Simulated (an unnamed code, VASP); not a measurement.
**Cross-check of SrB6 between VASP and the unnamed code**

Aim: how closely do two programs agree when they are given the same cell, functional and k mesh?

Method: plane waves, with VASP 6.6.1 beside it; band structure at LDA, band structure at r2SCAN and band structure at LDA, spin-orbit coupling, in the unnamed code.

The database entry behind the starting cell differs from later determinations by our own check (about 0.2 % short, old inner coordinate), so it need not match the best structure at ambient conditions.

## Step 1: Starting point

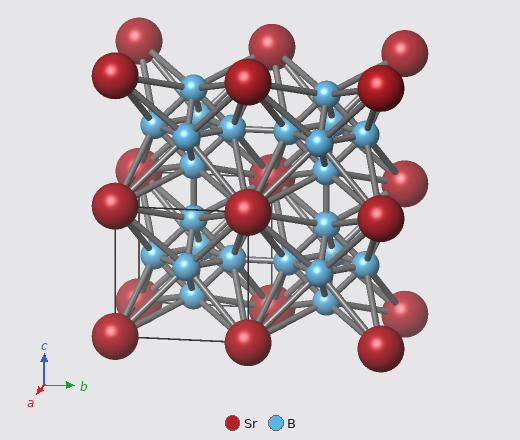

The cell as given, slightly off an axis (strontium red, boron blue). 1×2×2 cells are drawn. Some periodic images of atoms are drawn too.

## Step 2: unnamed code: band structure, LDA

The unnamed code runs on its default PAW (the set named soft_2) files.

The same path points are solved in both programs, so levels can be compared one by one.

input.yaml reads:

```yaml
crystal:
  lattice:
    - [4.19, 0.0, 0.0]
    - [0.0, 4.19, 0.0]
    - [0.0, 0.0, 4.19]
  atoms:
    - { symbol: Sr, position: [0.0, 0.0, 0.0] }
    - { symbol: B, position: [0.5, 0.793, 0.5] }
    - { symbol: B, position: [0.5, 0.207, 0.5] }
    - { symbol: B, position: [0.793, 0.5, 0.5] }
    - { symbol: B, position: [0.207, 0.5, 0.5] }
    - { symbol: B, position: [0.5, 0.5, 0.793] }
    - { symbol: B, position: [0.5, 0.5, 0.207] }
hamiltonian:
  xc: lda
  pseudopotentials: { kind: paw }
kpoints:
  mp_grid: { grid: [6, 6, 6] }
  band_path:
    path:
      - [0.0, 0.0, 0.0]
      - [0.0, 0.07143, 0.0]
      - [0.0, 0.21429, 0.0]
      - [0.0, 0.28571, 0.0]
      - [0.0, 0.42857, 0.0]
      - [0.0, 0.5, 0.0]
      - [0.07143, 0.5, 0.0]
      - [0.21429, 0.5, 0.0]
      - [0.28571, 0.5, 0.0]
      - [0.42857, 0.5, 0.0]
      - [0.5, 0.5, 0.0]
      - [0.42857, 0.42857, 0.0]
      - [0.28571, 0.28571, 0.0]
      - [0.14286, 0.14286, 0.0]
      - [0.07143, 0.07143, 0.0]
      - [0.0, 0.0, 0.0]
      - [0.07143, 0.07143, 0.07143]
      - [0.21429, 0.21429, 0.21429]
      - [0.35714, 0.35714, 0.35714]
      - [0.42857, 0.42857, 0.42857]
      - [0.5, 0.5, 0.5]
      - [0.35714, 0.5, 0.35714]
      - [0.28571, 0.5, 0.28571]
      - [0.14286, 0.5, 0.14286]
      - [0.07143, 0.5, 0.07143]
      - [0.5, 0.5, 0.0]
      - [0.5, 0.5, 0.14286]
      - [0.5, 0.5, 0.21429]
      - [0.5, 0.5, 0.35714]
      - [0.5, 0.5, 0.5]
    npoints: 1
scf:
  occupations: { method: gaussian, width: 0.03 }
  n_extra_bands: 9
output:
  forces: true
  stress: true
  eigenvalues: true
  write_density: true
  write_potential: true
  elf: true
  volumetric_format: npy
```

Started as:

```sh
> dft run input.yaml --threads 4 --pin off --max-ram 9216MiB --backend cpu --events-out ev --progress --plain --runs-dir out
```

Numbers of over 12 decimals in the logs are rounded to 6 here.

What it wrote:

```text
scf.n_extra_bands = 9 over 14 filled bands (N_el = 28.0): the run solves 23 bands
Engine: dft, aarch64-unknown-linux-gnu
Pseudopotentials: kind: paw
Pseudopotential: Sr, paw, valence charge 10, recommended cutoff 420 eV (normal), Sr.paw
Pseudopotential: B, paw, valence charge 3, recommended cutoff 420 eV (normal), B.paw
Functional definition: SPW92
  exchange = slater_x
  correlation = pw_c
Crystal: 7 atoms, lattice volume = 73.560 Å³
Basis set: ecut = 420 eV, 1419 PW (Γ)
Bands: 23, of which v1, the nominal top of the filled ones, is band 14 counted from 1 (13 counted from 0)
Symmetry: 48 space group operations
Space group: Pm-3m (ITA 221), of the structure as read, at distance tolerance 4.2e-5 Å
k-points: 20 of 216
Non-local potential: Sr, projectors of the file, l = 0: 3, l = 1: 2, l = 2: 2
Non-local potential: B, projectors of the file, l = 0: 2, l = 1: 2, l = 2: 1
PAW form: soft (Blöchl's): semilocal exchange-correlation on the pseudo side does not see the compensation charge
PAW frozen core: Sr, regenerated for the run's functional, and the local potential with it (the file was generated under x = pbe(κ = 0.804, μ = 0.219515), c = pbe(β = 0.066725))
PAW frozen core: B, regenerated for the run's functional, and the local potential with it (the file was generated under x = pbe(κ = 0.804, μ = 0.219515), c = pbe(β = 0.066725))
PAW one-centre angular grid: Sr, 110 points (default); XC on 64 Gauss nodes
PAW one-centre angular grid: B, 110 points (default); XC on 64 Gauss nodes
Initial density: superposition of atomic densities (neutral atoms: chi_scale 0, normalization atom), corrected by the library's trained network
Initial wavefunctions: pseudopotential atomic-orbital guess
Functional: x = slater, c = lda
SCF iter   1: F=—  HF=-4346.116323 eV  |F-HF|=—  |Δ(HF+E_count)|=         —  Δρ=4.51e-3  dr2=6.98e-3  ethr=1.77e-3  ⟨swp⟩=9.0  Hψ=3086  notcnv=0
preconditioner: auto → Resta (q_TF=auto, 2.323 Å⁻¹)  ε∞=3.7  [insulator: Δε(μ)=0.041 eV  Ē_g=13.531 eV  σ=0.030 eV  W_gap=0.66  n_scr=18 (ndim 8)  ℏωp=22.1 eV  f_vac=0.000  D(μ)=0.66/eV (n_scr^D=0)  ε∞_Penn≈3.7]
SCF iter   2: F=—  HF=-4346.115992 eV  |F-HF|=—  |Δ(HF+E_count)|=   3.30e-4  Δρ=2.50e-3  dr2=3.72e-3  ethr=2.49e-5  ⟨swp⟩=2.2  Hψ=881  notcnv=0  defer=34
SCF iter   3: F=—  HF=-4346.114972 eV  |F-HF|=—  |Δ(HF+E_count)|=   1.02e-3  Δρ=5.46e-4  dr2=3.61e-4  ethr=1.33e-5  ⟨swp⟩=2.3  Hψ=693  notcnv=0  defer=34
SCF iter   4: F=—  HF=-4346.114878 eV  |F-HF|=—  |Δ(HF+E_count)|=   9.49e-5  Δρ=2.15e-4  dr2=5.29e-5  ethr=1.29e-6  ⟨swp⟩=2.6  Hψ=605  notcnv=0  defer=34
SCF iter   5: F=—  HF=-4346.114861 eV  |F-HF|=—  |Δ(HF+E_count)|=   1.66e-5  Δρ=3.16e-5  dr2=7.56e-7  ethr=1.89e-7  ⟨swp⟩=2.1  Hψ=654  notcnv=0  defer=34
SCF iter   6: F=-4346.114861 eV  HF=-4346.114861 eV  |F-HF|=1.54e-8  |Δ(HF+E_count)|=   5.03e-9  Δρ=7.55e-6  dr2=2.58e-8  ethr=3.57e-10  ⟨swp⟩=14.9  Hψ=3662  notcnv=0
SCF 1 converged in 6 iterations: F = -4346.114861 eV  dr2 = 2.58e-8
  greatest PAW one-centre occupation: 0.986 electrons in one spin orbital (limit 2), on the Sr atom at site 0 (counted from 0), in its partial waves of l = 0
NSCF: frozen V_eff on 30 k-points
SCF converged after 6 iterations
Free energy (F): -4346.114861 eV
Harris-Foulkes:  -4346.114861 eV  (|F-HF|=1.54e-8)
Internal energy: -4346.114738 eV  (E = F + TS)
E sigma→0 (E₀):  -4346.114800 eV
Entropy (-TS):   -0.000123 eV (-0.018 meV/atom)
Fermi energy:    8.527015 eV
--- Per-component energies (eV) ---
  E_band       = -33.829406
  E_kinetic    = 547.620586
  E_local      = -757.736616  (includes V_loc(G=0)·N_el)
  E_nonlocal   = 277.520299
  E_hartree    = 177.611082
  E_xc         = -366.466913
  E_vxc        = -394.009587  (∫ρ·V_xc dr)
  E_paw        = -3032.888628  (= ΣΔE_a)
  E_vpaw       = -62.445818  (= ΣTr[D̂ρ^β])
  E_aug_tail   = -0.000022  (compensation charges beyond the density's cutoff)
  E_ewald      = -1192.343668
  E_core_change = 0.569141  (= ΣΔE_core)
  E_smearing   = -0.000123  (= −TS)
  E_closure    = -0.000000  (closes the sum)
  Σ components = -4346.114861   (vs F -4346.114861, Δ=0.00e0)
--- Forces (eV/Å), atoms counted from 1 ---
  atom   1  Sr    -0.00000000     0.00000000    -0.00000000
  atom   2  B      0.00000000     0.72764073     0.00000000
  atom   3  B     -0.00000000    -0.72764073     0.00000000
  atom   4  B      0.72764073    -0.00000000     0.00000000
  atom   5  B     -0.72764073     0.00000000     0.00000000
  atom   6  B      0.00000000     0.00000000     0.72764073
  atom   7  B      0.00000000     0.00000000    -0.72764073
  max |Σ_I F_I| component: 1.12e-16 eV/Å
--- Stress (GPa, compression-positive) ---
       -4.701940       0.000000       0.000000
        0.000000      -4.701940       0.000000
        0.000000       0.000000      -4.701940
  P = ⅓ Tr σ = -4.7019 GPa (-47.019 kbar)
--- Band table (eV; the first three rows and the last of 20) ---
  k-point 0: bands = [... 10 lower, 3.6844, 8.1470, 8.1470, 8.1470, 11.5563, 11.5563, 11.5563, 12.6331, ... 5 higher]
  k-point 1: bands = [... 10 lower, 4.7077, 7.5827, 7.5827, 8.2256, 10.2668, 12.1806, 12.1806, 12.9061, ... 5 higher]
  k-point 2: bands = [... 10 lower, 6.2713, 6.7932, 6.7932, 8.3972, 9.0383, 12.3768, 12.3768, 13.1712, ... 5 higher]
  k-point 19: bands = [... 10 lower, 4.8907, 7.6273, 7.6273, 7.6273, 13.6216, 13.9417, 15.3334, 15.3334, ... 5 higher]
```

Run time: 1.7 s. Hardware: 4 threads of Arm Neoverse V1, shared host; peak memory 0.34 GiB; 4.4 s of CPU time.

## Step 3: VASP: band structure, LDA

The same cell, functional (in two slightly different forms), mesh and smearing now go to VASP, with its own data sets and cutoff.

Lines of VASP's logs that name or quote its potential files are left out.

INCAR reads:

```
SYSTEM = SrB6
PREC = Accurate
ENCUT = 370
EDIFF = 1E-06
NELM = 100
ISMEAR = 0
SIGMA = 0.03
LREAL = .FALSE.
ALGO = Normal
GGA = CA
NBANDS = 32
LORBIT = 11
LWAVE = .FALSE.
LCHARG = .FALSE.
KPAR = 4
```

POSCAR reads:

```
SrB6
1.0
    4.1900000000      0.0000000000      0.0000000000
    0.0000000000      4.1900000000      0.0000000000
    0.0000000000      0.0000000000      4.1900000000
Sr B
1 6
Direct
    0.0000000000      0.0000000000      0.0000000000
    0.5000000000      0.7930000000      0.5000000000
    0.5000000000      0.2070000000      0.5000000000
    0.7930000000      0.5000000000      0.5000000000
    0.2070000000      0.5000000000      0.5000000000
    0.5000000000      0.5000000000      0.7930000000
    0.5000000000      0.5000000000      0.2070000000
```

KPOINTS reads:

```
Automatic mesh
0
Gamma
6 6 6
0 0 0
```

KPOINTS_OPT reads:

```
Line mode
8
Line-mode
Reciprocal
  0.00000000   0.00000000   0.00000000 GAMMA
  0.00000000   0.50000000   0.00000000 X

  0.00000000   0.50000000   0.00000000 X
  0.50000000   0.50000000   0.00000000 M

  0.50000000   0.50000000   0.00000000 M
  0.00000000   0.00000000   0.00000000 GAMMA

  0.00000000   0.00000000   0.00000000 GAMMA
  0.50000000   0.50000000   0.50000000 R

  0.50000000   0.50000000   0.50000000 R
  0.00000000   0.50000000   0.00000000 X

  0.50000000   0.50000000   0.00000000 M
  0.50000000   0.50000000   0.50000000 R
```

The projector-augmented-wave data sets are Sr_sv and B (LDA family, release 64).

Started as:

```sh
> mpirun -np 4 vasp_std
```

What it wrote:

```text
[banner, memory and clock lines left out]
running    4 mpi-ranks, on    1 nodes
 distrk:  each k-point on    1 cores,    4 groups
 distr:  one band on    1 cores,    1 groups

 POSCAR found type information on POSCAR SrB
 POSCAR found :  2 types and       7 ions
 LDA part: xc-table for (Slater(with rela. corr.)+CA(PZ))
 , standard interpolation
 POSCAR, INCAR and KPOINTS ok, starting setup
 FFT: planning ... GRIDC
 FFT: planning ... GRID_SOFT
 FFT: planning ... GRID
 WAVECAR not read
 entering main loop
       N       E                     dE             d eps       ncg     rms          rms(c)
DAV:   1     0.459663904234E+02    0.45966E+02   -0.10407E+04  1280   0.627E+02
DAV:   2    -0.519544778618E+02   -0.97921E+02   -0.93100E+02  1600   0.159E+02
DAV:   3    -0.553584519176E+02   -0.34040E+01   -0.33812E+01  1880   0.236E+01
DAV:   4    -0.554166647821E+02   -0.58213E-01   -0.58166E-01  1736   0.263E+00
DAV:   5    -0.554174793290E+02   -0.81455E-03   -0.81449E-03  1832   0.237E-01    0.132E+01
DAV:   6    -0.506894567720E+02    0.47280E+01   -0.32256E+00  1480   0.881E+00    0.104E+01
DAV:   7    -0.498502852179E+02    0.83917E+00   -0.22542E+00  1640   0.702E+00    0.694E+00
DAV:   8    -0.498894619009E+02   -0.39177E-01   -0.57020E-01  1456   0.312E+00    0.125E+00
DAV:   9    -0.498430478278E+02    0.46414E-01   -0.17307E-01  1432   0.182E+00    0.100E+00
DAV:  10    -0.498382669070E+02    0.47809E-02   -0.19715E-02  1464   0.521E-01    0.377E-01
DAV:  11    -0.498381424557E+02    0.12445E-03   -0.55023E-04  1568   0.103E-01    0.182E-01
DAV:  12    -0.498380519234E+02    0.90532E-04   -0.51177E-04  1496   0.915E-02    0.927E-02
DAV:  13    -0.498380203689E+02    0.31555E-04   -0.10665E-04  1448   0.422E-02    0.389E-02
DAV:  14    -0.498380206459E+02   -0.27707E-06   -0.36801E-06  1528   0.778E-03
   1 F= -.49838021E+02 E0= -.49837910E+02  d E =-.220695E-03
 Start KPOINTS_OPT (optional k-point list driver)
k-point batch [1-20\48]
       N       E                     dE             ncg
DAV:   1    -0.109954835627E+04   -0.11319E+05     1280
DAV:   2    -0.296117821494E+04   -0.18616E+04     1616
DAV:   3    -0.302672930913E+04   -0.65551E+02     1848
DAV:   4    -0.302775117092E+04   -0.10219E+01     1760
DAV:   5    -0.302776388560E+04   -0.12715E-01     1752
DAV:   6    -0.302776425015E+04   -0.36455E-03     1688
DAV:   7    -0.302776426247E+04   -0.12327E-04     1384
DAV:   8    -0.302776426287E+04   -0.39663E-06     1112
[...]
k-point batch [41-48\48]
       N       E                     dE             ncg
DAV:   1     0.867603309911E+04   -0.69198E+04      512
DAV:   2     0.790947121932E+04   -0.76656E+03      656
DAV:   3     0.788136619273E+04   -0.28105E+02      736
DAV:   4     0.788090908142E+04   -0.45711E+00      632
DAV:   5     0.788090531437E+04   -0.37671E-02      688
DAV:   6     0.788090522435E+04   -0.90019E-04      624
DAV:   7     0.788090522107E+04   -0.32781E-05      552
DAV:   8     0.788090522095E+04   -0.12068E-06      360
```

Parts of OUTCAR (step 3):

```text
ion  position               nearest neighbor table
   1  0.000  0.000  0.000-   2 3.09   3 3.09   4 3.09   5 3.09   6 3.09   7 3.09   2 3.09   3 3.09
                             4 3.09   5 3.09   4 3.09   5 3.09   6 3.09   7 3.09   4 3.09   5 3.09
   2  0.500  0.793  0.500-   3 1.73   4 1.74   5 1.74   6 1.74   7 1.74   1 3.09   1 3.09   1 3.09
                             1 3.09
   3  0.500  0.207  0.500-   2 1.73   4 1.74   5 1.74   6 1.74   7 1.74   1 3.09   1 3.09   1 3.09
                             1 3.09
   4  0.793  0.500  0.500-   5 1.73   3 1.74   2 1.74   6 1.74   7 1.74   1 3.09   1 3.09   1 3.09
                             1 3.09
   5  0.207  0.500  0.500-   4 1.73   3 1.74   2 1.74   6 1.74   7 1.74   1 3.09   1 3.09   1 3.09
                             1 3.09
   6  0.500  0.500  0.793-   7 1.73   3 1.74   4 1.74   5 1.74   2 1.74   1 3.09   1 3.09   1 3.09
                             1 3.09
   7  0.500  0.500  0.207-   6 1.73   3 1.74   4 1.74   5 1.74   2 1.74   1 3.09   1 3.09   1 3.09
                             1 3.09

  LATTYP: Found a simple cubic cell.
 ALAT       =     4.1900000000

 Subroutine GETGRP returns: Found 48 space group operations
 (whereof 48 operations were pure point group operations)

The static configuration has the point symmetry O_h .

 Found     20 irreducible k-points:

   k-points           NKPTS =     20   k-points in BZ     NKDIM =     20   number of bands    NBANDS=     32

   dimension x,y,z NGX =    28 NGY =   28 NGZ =   28
   dimension x,y,z NGXF=    56 NGYF=   56 NGZF=   56

   ENCUT  =  370.0 eV  27.19 Ry    5.21 a.u.   6.57  6.57  6.57*2*pi/ulx,y,z

   NELECT =      28.0000    total number of electrons

 k-points in reciprocal lattice and weights: Automatic mesh
   0.00000000  0.00000000  0.00000000       0.005
   0.16666667  0.00000000  0.00000000       0.028
   0.33333333  0.00000000  0.00000000       0.028
   0.50000000  0.00000000  0.00000000       0.014
   0.16666667  0.16666667  0.00000000       0.056
   0.33333333  0.16666667  0.00000000       0.111
   0.50000000  0.16666667  0.00000000       0.056
   0.33333333  0.33333333  0.00000000       0.056
   0.50000000  0.33333333  0.00000000       0.056
[...]
0.50000000  0.50000000  0.33333333       0.028
   0.50000000  0.50000000  0.50000000       0.005

 average (electrostatic) potential at core
       1 -35.9694       2 -32.0443       3 -32.0443       4 -32.0443       5 -32.0443
       6 -32.0443       7 -32.0443

 E-fermi :   4.2804

 k-point     1 :       0.0000    0.0000    0.0000
  band No.  band energies     occupation
    ...
     10      -0.5571      2.00000
     11      -0.5571      2.00000
     12       3.8990      2.00000
     13       3.8990      2.00000
     14       3.8990      2.00000
     15       7.3341      0.00000
     16       7.3341      0.00000
     17       7.3341      0.00000
     18       8.3706      0.00000
     19       8.3706      0.00000
    ...

 k-point     2 :       0.1667    0.0000    0.0000
  band No.  band energies     occupation
    ...
     10      -0.4581      2.00000
     11       0.4662      2.00000
     12       3.3378      2.00000
     13       3.3378      2.00000
     14       3.9795      2.00000
     15       6.0247      0.00000
     16       7.9521      0.00000
     17       7.9521      0.00000
     18       8.6461      0.00000
     19       9.9178      0.00000
    ...

 k-point     3 :       0.3333    0.0000    0.0000
  band No.  band energies     occupation
    ...
     10      -0.2317      2.00000
     11       2.0298      2.00000
     12       2.5515      2.00000
     13       2.5515      2.00000
     14       4.1560      2.00000
     15       4.7870      0.00000
     16       8.1285      0.00000
     17       8.1285      0.00000
     18       8.9283      0.00000
     19       9.6885      0.00000
    ...

  Total       -2.0681160     -2.0681160     -2.0681160     -0.0000000     -0.0000000      0.0000000
  in kB      -45.0446702    -45.0446702    -45.0446702     -0.0000000     -0.0000000      0.0000000
  external PRESSURE =     -45.0446702 kB  Pullay stress =       0.0000000 kB

  energy-cutoff  :      370.00
  volume of cell :       73.56
      direct lattice vectors                 reciprocal lattice vectors
     4.190000000  0.000000000  0.000000000     0.238663484  0.000000000  0.000000000
     0.000000000  4.190000000  0.000000000     0.000000000  0.238663484  0.000000000
     0.000000000  0.000000000  4.190000000     0.000000000  0.000000000  0.238663484

 POSITION                                       TOTAL-FORCE (eV/Angst)
 -----------------------------------------------------------------------------------
      0.00000      0.00000      0.00000         0.000000      0.000000     -0.000000
      2.09500      3.32267      2.09500         0.000000      0.756053     -0.000000
      2.09500      0.86733      2.09500        -0.000000     -0.756053     -0.000000
      3.32267      2.09500      2.09500         0.756053      0.000000     -0.000000
      0.86733      2.09500      2.09500        -0.756053      0.000000     -0.000000
      2.09500      2.09500      3.32267        -0.000000      0.000000      0.756053
      2.09500      2.09500      0.86733         0.000000      0.000000     -0.756053
 -----------------------------------------------------------------------------------
    total drift:                               -0.000000      0.000000      0.000000

  FREE ENERGIE OF THE ION-ELECTRON SYSTEM (eV)
  ---------------------------------------------------
  free  energy   TOTEN  =       -49.8380206459 eV

  energy  without entropy=      -49.8377999511  energy(sigma->0) =      -49.83791030

 total charge
# of ion       s       p       d       tot
------------------------------------------
    1        1.997   5.766   0.220   7.984
    2        0.689   1.371   0.000   2.061
    3        0.689   1.371   0.000   2.061
    4        0.689   1.371   0.000   2.061
    5        0.689   1.371   0.000   2.061
    6        0.689   1.371   0.000   2.061
    7        0.689   1.371   0.000   2.061
--------------------------------------------------
tot          6.133  13.994   0.220  20.348

[... 3 further parts left out ...]
```

The run ends at a pressure of -4.50 GPa, with forces up to 0.76 eV/Å.

(Part 1 of 3 ends here.)

[Lines on the potential files, build, host, timing and source positions are cut from VASP's logs without a mark.]

[Logs are printed without paths, hosts, clocks, repeated set-up lines and the standing remarks that a program may print on its own settings, such as how far it seeks lower states.]

[Hosts, paths, dates, database ids (printed as entryN), source tags and the programs' standing remarks are cut or masked in the printed files.]
